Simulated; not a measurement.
# Geometry relaxation, with input and output: CH7OSi

CH7OSi, multiplicity 2, computed with UKS PBE0-D4/def2-SVP.

The input holds or restrains some coordinates. Forces given for the steps count only the free coordinates. Figures and captions count atoms from 1; the log counts them from 0 in places.

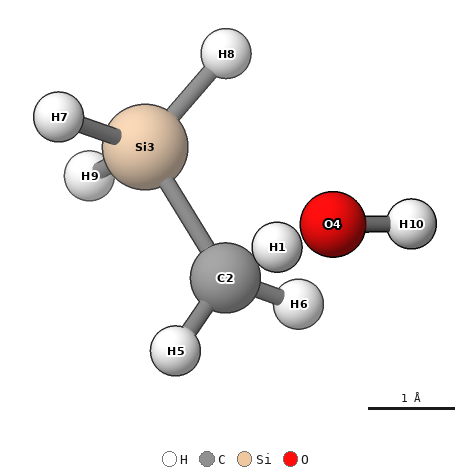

The structure as given in the input (ball-and-stick view, seen at a tilt; atoms are numbered from 1 in the order of the input). Bond lengths as drawn: C–H 1.08 Å, C–Si 1.88 Å, H–O 0.96 Å and H–Si 1.46 to 1.47 Å.

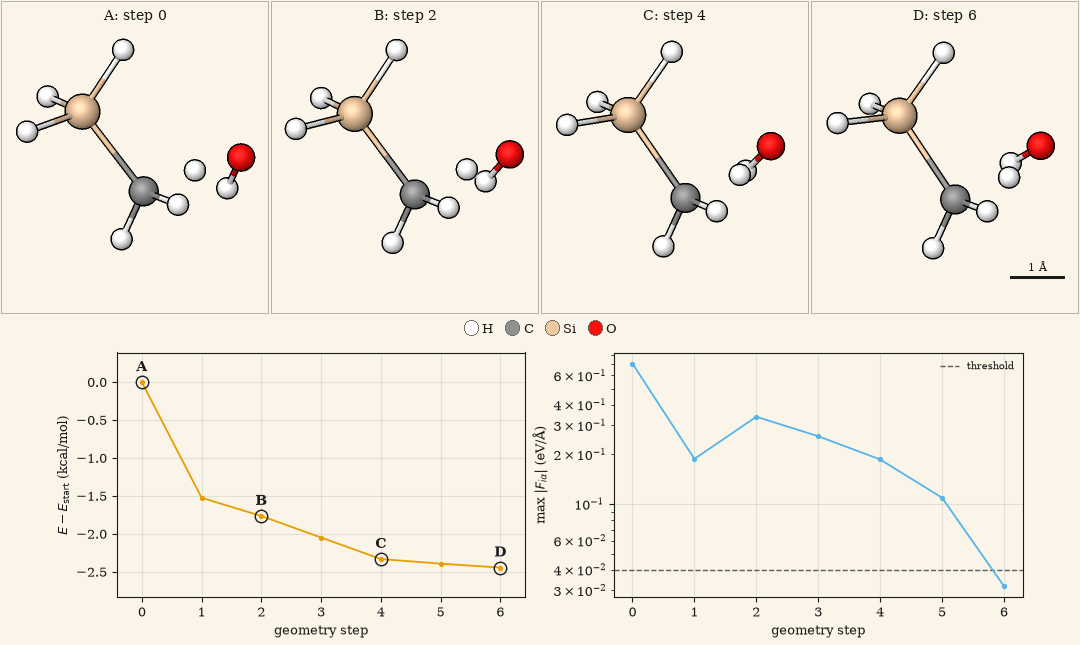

Frames of the restrained relaxation (ball-and-stick view, seen at a tilt) above the curves, on which the letters mark them (the first geometry is step 0 here and step 1 in the log).

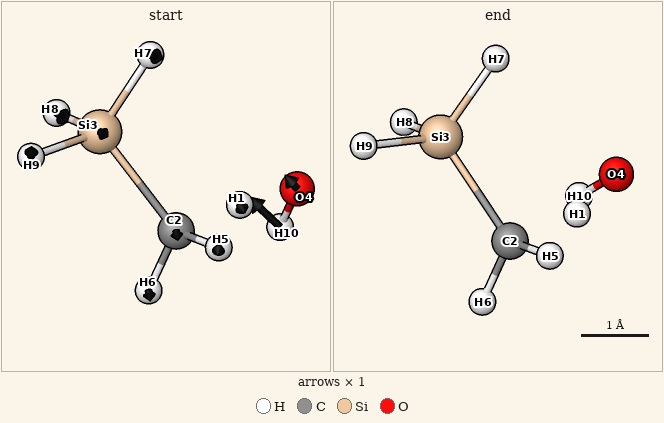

Before (left) and after (right) the restrained relaxation, at one scale (ball-and-stick view, seen at a tilt). The black arrows give the displacements, at true length. H10 moves most after the best rigid fit: 0.69 Å. By element the largest moves are H 0.69 Å, O 0.31 Å, Si 0.19 Å, C 0.18 Å. Among the contacts that change: Si3–H7 1.459 → 1.490 Å, Si3–H9 1.472 → 1.500 Å, C2–H5 1.082 → 1.099 Å, O4–H10 0.958 → 0.970 Å. Among the angles that change: C2–Si3–H9 107.0° → 110.1°. Over 6 geometry steps the energy falls by 2.44 kcal/mol. The largest force component goes from 0.71 to 0.032 eV/Å. (Atoms are counted from 1 in the order of the input.)

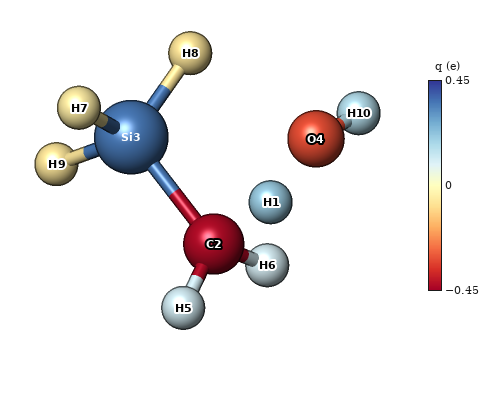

Mulliken charges, as the colour of each atom (ball-and-stick view, seen at a tilt; atoms are numbered from 1 in the order of the input). By element: H −0.07 to +0.20, C −0.43, Si +0.35 and O −0.32 e.

The input and output of the run follow.

### The input
```yaml
crystal:
  periodic: [false, false, false]
  atoms:
    - {symbol: H, position_ang: [-0.920200, -0.012200, 0.793300]}
    - {symbol: C, position_ang: [-0.377100, -0.629900, -0.332400]}
    - {symbol: Si, position_ang: [1.039400, 0.480800, -0.871700]}
    - {symbol: O, position_ang: [-1.422700, 0.435700, 1.871800]}
    - {symbol: H, position_ang: [-1.247300, -0.672400, -0.973600]}
    - {symbol: H, position_ang: [-0.125400, -1.609500, 0.053500]}
    - {symbol: H, position_ang: [0.530100, 1.804800, -1.213400]}
    - {symbol: H, position_ang: [2.037900, 0.542600, 0.194500]}
    - {symbol: H, position_ang: [1.645500, -0.140300, -2.060800]}
    - {symbol: H, position_ang: [-1.160200, -0.199700, 2.538800]}
basis:
  gaussian: {orbitals: def2-SVP}
magnetization: {spin_polarized: true, initial_magnetization: 1}
hamiltonian: {xc: pbe0, dispersion: d4}
relax: {f_tol: 0.04, max_steps: 150, escape_saddle: false, constraints: [{distance: [0, 3]}, {distance: [0, 1]}]}
```

Launch command:
```bash
dft run in.yaml --threads 4 --pin off --events-out ev --progress --plain --max-ram 9574MiB
```

### Log
```
Functional definition: PBE0
  name "PBE0"
  cite "Adamo & Barone, J. Chem. Phys. 110, 6158 (1999) doi:10.1063/1.478522"
  cite "Perdew, Burke & Ernzerhof, Phys. Rev. Lett. 77, 3865 (1996) doi:10.1103/PhysRevLett.77.3865"
  parent pbe
  parameter a = 0.25
  parameter kappa = 0.804
  parameter beta = 0.06672455060314922
  exchange = (1 - a)*pbe_x(kappa = kappa, mu = beta*pi^2/3) + a*exact_x
  correlation = pbe_c(beta = beta)
860 factors; integrals over basis functions are off by at most 4.7e-4 eV
mean field evaluation 1: about -11055.8157 eV, gradient 3.5e1 eV
mean field evaluation 2: about -11051.9614 eV, gradient 4.7e1 eV
mean field evaluation 4: about -11060.9899 eV, gradient 3.8e0 eV
mean field evaluation 8: about -11061.0667 eV, gradient 1.8e-1 eV
mean field evaluation 16: about -11061.0670 eV, gradient 3.4e-4 eV
mean field -11061.06702441 eV, -406.4867156866 hartree, gradient 4.2e-5 eV, S^2 0.761354; 2 other end points of the search recorded, 0 dependent functions left out
the calculation of the forces begins
reference -11061.06705064 eV, -406.4867166504 hartree; 18, 17 occupied and 63, 64 virtual orbitals, 860 factors
relax step   1: F+E_penalty+E_count = -11061.18195783 eV  Δ(F+E_penalty+E_count) = +0.000e0 eV  max|allowed force component| = 7.080e-1 eV/Å  Δτ_max = 0.0000 Å  (45 SCF iters, accepted)
  distance H 0 - O 3 held at 1.271331 Å   reaction = +1.9458e0 eV/Å
  distance H 0 - C 1 held at 1.394171 Å   reaction = +1.0097e0 eV/Å
these checks for a lower state are left out or cut short: starts, cluster_reference, orbital_swaps, neighbouring_geometries, increment
860 factors; integrals over basis functions are off by at most 5.2e-4 eV
mean field evaluation 32: about -11061.1323 eV, gradient 3.8e-4 eV
mean field -11061.13226905 eV, -406.4891133828 hartree, gradient 1.6e-5 eV, S^2 0.761492; 0 other end points of the search recorded, 0 dependent functions left out
the calculation of the forces begins
reference -11061.13229528 eV, -406.4891143468 hartree; 18, 17 occupied and 63, 64 virtual orbitals, 860 factors
relax step   2: F+E_penalty+E_count = -11061.24800941 eV  Δ(F+E_penalty+E_count) = -6.605e-2 eV  max|allowed force component| = 1.875e-1 eV/Å  Δτ_max = 0.1096 Å  (35 SCF iters, accepted)
  distance H 0 - O 3 held at 1.271331 Å   reaction = +1.8867e0 eV/Å
  distance H 0 - C 1 held at 1.394171 Å   reaction = +9.0715e-1 eV/Å
these checks for a lower state are left out or cut short: starts, cluster_reference, orbital_swaps, neighbouring_geometries, increment
860 factors; integrals over basis functions are off by at most 5.5e-4 eV
mean field -11061.14160008 eV, -406.4894562917 hartree, gradient 1.3e-5 eV, S^2 0.761537; 0 other end points of the search recorded, 0 dependent functions left out
the calculation of the forces begins
reference -11061.14162625 eV, -406.4894572535 hartree; 18, 17 occupied and 63, 64 virtual orbitals, 860 factors
relax step   3: F+E_penalty+E_count = -11061.25842317 eV  Δ(F+E_penalty+E_count) = -1.041e-2 eV  max|allowed force component| = 3.375e-1 eV/Å  Δτ_max = 0.1490 Å  (35 SCF iters, accepted)
  distance H 0 - O 3 held at 1.271331 Å   reaction = +1.8741e0 eV/Å
  distance H 0 - C 1 held at 1.394171 Å   reaction = +8.4996e-1 eV/Å
these checks for a lower state are left out or cut short: starts, cluster_reference, orbital_swaps, neighbouring_geometries, increment
860 factors; integrals over basis functions are off by at most 5.5e-4 eV
mean field -11061.15262968 eV, -406.4898616223 hartree, gradient 1.5e-5 eV, S^2 0.761493; 0 other end points of the search recorded, 0 dependent functions left out
the calculation of the forces begins
reference -11061.15265585 eV, -406.4898625840 hartree; 18, 17 occupied and 63, 64 virtual orbitals, 860 factors
relax step   4: F+E_penalty+E_count = -11061.27072121 eV  Δ(F+E_penalty+E_count) = -1.230e-2 eV  max|allowed force component| = 2.573e-1 eV/Å  Δτ_max = 0.0989 Å  (36 SCF iters, accepted)
  distance H 0 - O 3 held at 1.271331 Å   reaction = +1.8891e0 eV/Å
  distance H 0 - C 1 held at 1.394171 Å   reaction = +8.2219e-1 eV/Å
these checks for a lower state are left out or cut short: starts, cluster_reference, orbital_swaps, neighbouring_geometries, increment
860 factors; integrals over basis functions are off by at most 5.4e-4 eV
mean field -11061.16265228 eV, -406.4902299459 hartree, gradient 1.1e-5 eV, S^2 0.761320; 0 other end points of the search recorded, 0 dependent functions left out
the calculation of the forces begins
reference -11061.16267840 eV, -406.4902309057 hartree; 18, 17 occupied and 63, 64 virtual orbitals, 860 factors
relax step   5: F+E_penalty+E_count = -11061.28300626 eV  Δ(F+E_penalty+E_count) = -1.229e-2 eV  max|allowed force component| = 1.861e-1 eV/Å  Δτ_max = 0.1951 Å  (35 SCF iters, accepted)
  distance H 0 - O 3 held at 1.271331 Å   reaction = +1.8383e0 eV/Å
  distance H 0 - C 1 held at 1.394171 Å   reaction = +7.4728e-1 eV/Å
these checks for a lower state are left out or cut short: starts, cluster_reference, orbital_swaps, neighbouring_geometries, increment
860 factors; integrals over basis functions are off by at most 5.5e-4 eV
mean field -11061.16454046 eV, -406.4902993355 hartree, gradient 1.1e-5 eV, S^2 0.761434; 0 other end points of the search recorded, 0 dependent functions left out
the calculation of the forces begins
reference -11061.16456656 eV, -406.4903002945 hartree; 18, 17 occupied and 63, 64 virtual orbitals, 860 factors
relax step   6: F+E_penalty+E_count = -11061.28566071 eV  Δ(F+E_penalty+E_count) = -2.654e-3 eV  max|allowed force component| = 1.091e-1 eV/Å  Δτ_max = 0.0748 Å  (35 SCF iters, accepted)
  distance H 0 - O 3 held at 1.271331 Å   reaction = +2.0133e0 eV/Å
  distance H 0 - C 1 held at 1.394171 Å   reaction = +8.4977e-1 eV/Å
these checks for a lower state are left out or cut short: starts, cluster_reference, orbital_swaps, neighbouring_geometries, increment
860 factors; integrals over basis functions are off by at most 5.4e-4 eV
mean field evaluation 64: about -11061.0935 eV, gradient 3.1e0 eV
mean field -11061.16658250 eV, -406.4903743787 hartree, gradient 2.4e-5 eV, S^2 0.761355; 0 other end points of the search recorded, 0 dependent functions left out
the calculation of the forces begins
reference -11061.16660849 eV, -406.4903753341 hartree; 18, 17 occupied and 63, 64 virtual orbitals, 860 factors
relax step   7: F+E_penalty+E_count = -11061.28787817 eV  Δ(F+E_penalty+E_count) = -2.217e-3 eV  max|allowed force component| = 3.183e-2 eV/Å  Δτ_max = 0.1005 Å  (35 SCF iters, accepted)
  distance H 0 - O 3 held at 1.271331 Å   reaction = +1.9260e0 eV/Å
  distance H 0 - C 1 held at 1.394171 Å   reaction = +7.8421e-1 eV/Å
860 factors; integrals over basis functions are off by at most 5.4e-4 eV
mean field -11061.16658250 eV, -406.4903743787 hartree, gradient 2.4e-5 eV, S^2 0.761355; 3 other end points of the search recorded, 0 dependent functions left out
the calculation of the forces begins
reference -11061.16660849 eV, -406.4903753341 hartree; 18, 17 occupied and 63, 64 virtual orbitals, 860 factors
Total energy: -11061.28790416 eV, -406.4948328678 hartree
Atom 0 at    -1.064659    -0.110735     0.674259 Å, force     0.116626     0.696681     0.971970 eV/Å
Atom 1 at    -0.471088    -0.763367    -0.405305 Å, force    -0.318810     0.357072     0.611419 eV/Å
Atom 2 at     0.927312     0.438227    -0.718890 Å, force     0.001402     0.019164    -0.031825 eV/Å
Atom 3 at    -1.206801     0.597739     1.720272 Å, force     0.189491    -1.049007    -1.616305 eV/Å
Atom 4 at    -1.309277    -0.786939    -1.115239 Å, force    -0.010220     0.003668     0.011252 eV/Å
Atom 5 at    -0.225171    -1.761055    -0.017557 Å, force    -0.009969     0.001620     0.007310 eV/Å
Atom 6 at     0.384813     1.801411    -0.976501 Å, force     0.001298     0.001747     0.006856 eV/Å
Atom 7 at     1.843635     0.462774     0.458390 Å, force     0.000896    -0.003743     0.006210 eV/Å
Atom 8 at     1.717712     0.006821    -1.918034 Å, force     0.002750    -0.001230     0.009982 eV/Å
Atom 9 at    -0.596476     0.115024     2.298606 Å, force     0.026535    -0.025974     0.023132 eV/Å
Dipole moment:     0.174030    -0.381659    -0.075743 e Å
```

### Trajectory as extended XYZ (Å, eV, eV/Å), 7 frames, from step=1 to step=7
```
10
Properties=species:S:1:pos:R:3:forces:R:3 step=1 energy=-11061.18196
H    -0.9202   -0.0122    0.7933   -0.3767   0.2755   0.9294
C    -0.3771   -0.6299   -0.3324    0.0173   0.8487   0.9080
Si    1.0394    0.4808   -0.8717   -0.6195  -0.6330   0.2500
O    -1.4227    0.4357    1.8718    0.4414   0.0224  -1.9875
H    -1.2473   -0.6724   -0.9736   -0.5114   0.0061  -0.3488
H    -0.1254   -1.6095    0.0535    0.1955  -0.5325   0.1676
H     0.5301    1.8048   -1.2134   -0.1523   0.5898  -0.1205
H     2.0379    0.5426    0.1945    0.4213   0.1112   0.4006
H     1.6455   -0.1403   -2.0608    0.2677  -0.1295  -0.4270
H    -1.1602   -0.1997    2.5388    0.3166  -0.5588   0.2282
10
Properties=species:S:1:pos:R:3:forces:R:3 step=2 energy=-11061.24801
H    -0.9378    0.0097    0.7657   -0.3881   0.2370   0.9319
C    -0.3990   -0.6580   -0.3332   -0.1991   0.5615   0.7582
Si    1.0168    0.4619   -0.8431   -0.1781  -0.1875   0.0189
O    -1.4115    0.4671    1.8533    0.7300  -0.6389  -1.5734
H    -1.2777   -0.6956   -0.9852   -0.1046   0.0014  -0.0824
H    -0.1401   -1.6485    0.0549    0.0291  -0.1069   0.0496
H     0.5177    1.8165   -1.1780   -0.0730   0.1523  -0.0180
H     2.0319    0.5546    0.2356    0.0809  -0.0051   0.1306
H     1.6659   -0.1219   -2.0542    0.0752  -0.0193  -0.0919
H    -1.0662   -0.1857    2.4843    0.0278   0.0054  -0.1236
10
Properties=species:S:1:pos:R:3:forces:R:3 step=3 energy=-11061.25842
H    -0.9667    0.0167    0.7304   -0.3539   0.2286   0.9553
C    -0.4169   -0.6788   -0.3455   -0.3330   0.4194   0.6527
Si    0.9972    0.4513   -0.8204    0.0098   0.0156   0.0057
O    -1.3932    0.4857    1.8325    0.9543  -1.0243  -1.3631
H    -1.2864   -0.7210   -1.0181    0.0355  -0.0101   0.0420
H    -0.1617   -1.6689    0.0598   -0.0335   0.0518  -0.0076
H     0.4833    1.8188   -1.1320    0.0160  -0.0488   0.0099
H     1.9910    0.5314    0.2936   -0.0395  -0.0109  -0.0306
H     1.6876   -0.0989   -2.0362   -0.0161   0.0414   0.0501
H    -0.9342   -0.1365    2.4359   -0.2396   0.3375  -0.3143
10
Properties=species:S:1:pos:R:3:forces:R:3 step=4 energy=-11061.27072
H    -1.0055   -0.0035    0.7039   -0.1377   0.3491   1.0085
C    -0.4343   -0.7008   -0.3597   -0.3626   0.3765   0.6073
Si    0.9776    0.4470   -0.7963    0.0497   0.0684   0.0143
O    -1.3096    0.5354    1.8145    0.6720  -1.0555  -1.4943
H    -1.2914   -0.7512   -1.0488    0.0524  -0.0002   0.0541
H    -0.1810   -1.6882    0.0550   -0.0330   0.0743  -0.0161
H     0.4590    1.8152   -1.0992    0.0045  -0.0633   0.0161
H     1.9523    0.5232    0.3358   -0.0542  -0.0237  -0.0407
H     1.7013   -0.0687   -2.0082   -0.0350   0.0172   0.0562
H    -0.8684   -0.1084    2.4031   -0.1563   0.2573  -0.2053
10
Properties=species:S:1:pos:R:3:forces:R:3 step=5 energy=-11061.28301
H    -1.0653   -0.0614    0.6706    0.1942   0.5419   1.0387
C    -0.4610   -0.7367   -0.3888   -0.3456   0.3150   0.5614
Si    0.9474    0.4477   -0.7465   -0.0512  -0.0346   0.0016
O    -1.2040    0.5906    1.7532    0.2710  -1.0382  -1.4902
H    -1.2963   -0.7910   -1.1052    0.0631   0.0273   0.0701
H    -0.2087   -1.7264    0.0222   -0.0277   0.0843  -0.0174
H     0.4084    1.8104   -1.0251    0.0236  -0.0233   0.0131
H     1.8867    0.4889    0.4144   -0.0303  -0.0011  -0.0292
H     1.7077   -0.0251   -1.9523   -0.0115   0.0278   0.0380
H    -0.7149    0.0029    2.3574   -0.0856   0.1011  -0.1861
10
Properties=species:S:1:pos:R:3:forces:R:3 step=6 energy=-11061.28566
H    -1.0421   -0.0876    0.6678    0.0705   0.6975   1.0422
C    -0.4578   -0.7641   -0.4020   -0.3868   0.4712   0.6553
Si    0.9295    0.4428   -0.7301    0.1091  -0.0126  -0.0279
O    -1.1926    0.6088    1.7207    0.2193  -1.0716  -1.6526
H    -1.3074   -0.7816   -1.0968   -0.0197  -0.0556  -0.0255
H    -0.2190   -1.7532    0.0091    0.0073  -0.0229  -0.0306
H     0.3939    1.8074   -0.9934   -0.0348  -0.0095   0.0167
H     1.8609    0.4707    0.4348   -0.0047   0.0024   0.0107
H     1.7074    0.0022   -1.9332    0.0143   0.0037  -0.0131
H    -0.6728    0.0545    2.3232    0.0256  -0.0027   0.0249
10
Properties=species:S:1:pos:R:3:forces:R:3 step=7 energy=-11061.28788
H    -1.0647   -0.1107    0.6743    0.1166   0.6967   0.9720
C    -0.4711   -0.7634   -0.4053   -0.3188   0.3571   0.6114
Si    0.9273    0.4382   -0.7189    0.0014   0.0192  -0.0318
O    -1.2068    0.5977    1.7203    0.1895  -1.0490  -1.6163
H    -1.3093   -0.7869   -1.1152   -0.0102   0.0037   0.0113
H    -0.2252   -1.7611   -0.0176   -0.0100   0.0016   0.0073
H     0.3848    1.8014   -0.9765    0.0013   0.0017   0.0069
H     1.8436    0.4628    0.4584    0.0009  -0.0037   0.0062
H     1.7177    0.0068   -1.9180    0.0027  -0.0012   0.0100
H    -0.5965    0.1150    2.2986    0.0265  -0.0260   0.0231
```

### Key numbers

| quantity | value |
| --- | --- |
| outcome | converged under the restraints of the input |
| total energy | −11061.2879 eV |
| mean-field energy | −11061.1666 eV |
| dispersion energy | −0.1213 eV |
| ⟨S²⟩ | 0.761 |
| SCF solution under orbital rotations | stable |
| largest force (length of the vector) at the end, held atoms and coordinates included | 1.936 eV/Å |
| dipole moment | 2.05 D |
| hardware | 4 threads of Arm Neoverse V2, 23 GiB of memory available, shared host |
| wall time | 9.5 s (CPU time 33 s) |
| peak memory | 0.19 GiB |
